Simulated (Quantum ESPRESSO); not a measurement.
# The B K edge of MgB₂: what the core hole does

MgB₂ (space group P6/mmm, No. 191), a = 3.085 Å and c = 3.523 Å. The nearest neighbours of the B atom in question are three B at 1.78 Å. Quantum ESPRESSO's XSpectra gave the spectrum, with PBE and dipole transitions into the empty bands. The lines are broadened by a Lorentzian of 0.4 eV half width that widens to 1.75 eV at 25 eV.

Both curves are for the same site and scaled to the same mean over the first 18 eV, so a change of the whole doesn't show. Each counts energy from its own Fermi level.

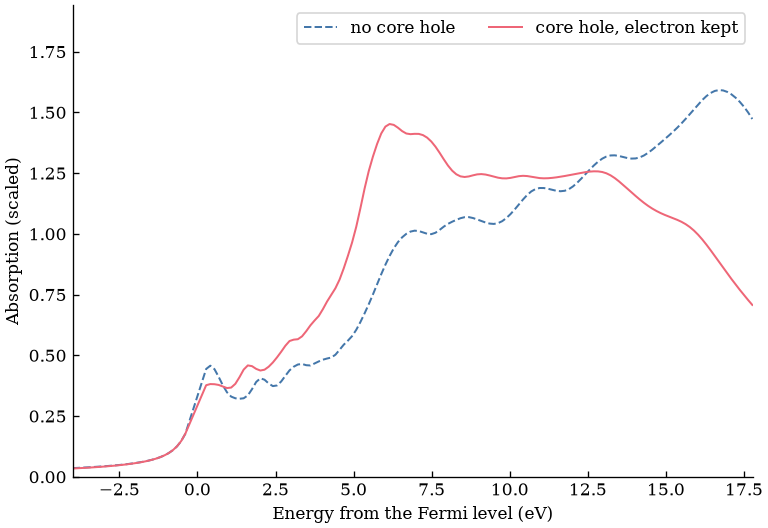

With the hole, the first 6 eV of the scaled curve hold 38 % more weight than without it. Point by point the curves differ by up to 49 % of the greatest height. One expects this: the hole pulls the empty states of its own atom down. The cell is small for a core hole: its images are 6.4 Å away.

Values given without a source come from calculations.

Wall times of the underlying runs (PBE, MgB2, cutoff 58 Ry), all on 4 MPI ranks of Arm Neoverse V1, shared host:

| program | run | atoms | k-mesh | core hole | wall time |
| --- | --- | --- | --- | --- | --- |
| Quantum ESPRESSO's pw.x | SCF | 3 | 10×10×8 | – | 5.8 s |
| Quantum ESPRESSO's xspectra.x | absorption spectrum | 3 | 11×11×8 | – | 96 s |
| Quantum ESPRESSO's pw.x | SCF | 27 | 4×4×4 | XCH | 2.3 min |
| Quantum ESPRESSO's xspectra.x | absorption spectrum | 27 | 5×5×5 | XCH | 20 min |

Each time is that of one step. Some steps read the files of earlier runs, which need not all be listed here.

[This study's Quantum ESPRESSO runs used version 7.5.]
